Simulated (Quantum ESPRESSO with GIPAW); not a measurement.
# NMR shielding of CaTiO₃ under strain

CaTiO₃ (space group R3̄, No. 148). The magnetic shielding tensors come from a GIPAW calculation (PBEsol, Quantum ESPRESSO), with the atoms relaxed in each cell. The cell was strained in the basal plane alone, with the height of the cell held, from −1.5 to 1.5 %. Lines are parabolas through the points.

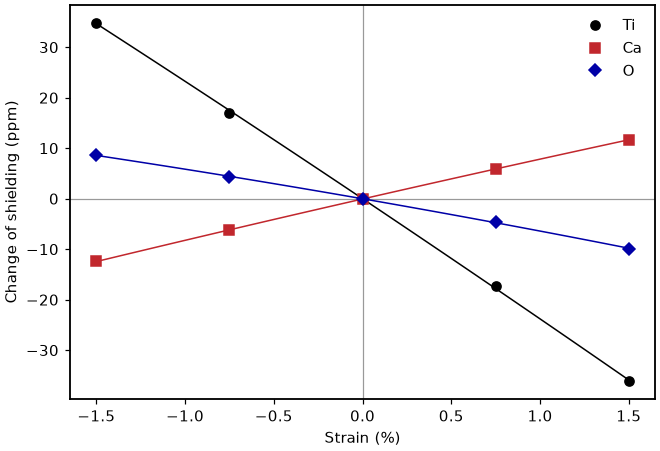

```
strain (%)  mean bond at Ti (Å)  Ti (ppm)  Ca (ppm)  O (ppm)
      −1.5                1.990    −253.8    1035.8   −258.8
      −0.8                2.000    −271.6    1042.0   −263.3
       0.0                2.009    −288.7    1048.3   −267.5
       0.8                2.019    −306.0    1054.2   −272.0
       1.5                2.029    −324.8    1059.9   −277.4
```

Ti moves most, by −23.5 ppm for 1 % of strain near zero. The shift changes the opposite way, as it counts down from a reference: δ = σ(reference) − σ. Ca moves the other way. Zero strain is the given cell, which needn't be this functional's own rest cell. NMR of CaTiO₃ has been measured on another structure (Pnma).

Wall times in the study that this comes from, which may hold more runs than are used here (PBEsol, CaTiO3, 10 atoms, k-mesh 4×4×4, cutoff 60 Ry), all on 4 MPI ranks of Intel Xeon 6975P-C (Granite Rapids), shared host:

| program | run | runs | wall time |
| --- | --- | --- | --- |
| Quantum ESPRESSO's pw.x | SCF | 5 | 2.1 to 3.1 min each |
| Quantum ESPRESSO's gipaw.x | NMR shieldings | 5 | 11 to 12 min each |

Each time is that of one step. Some steps read the files of earlier runs, which need not all be listed here.

[This study's Quantum ESPRESSO runs used a patched development version (8.0dev).]
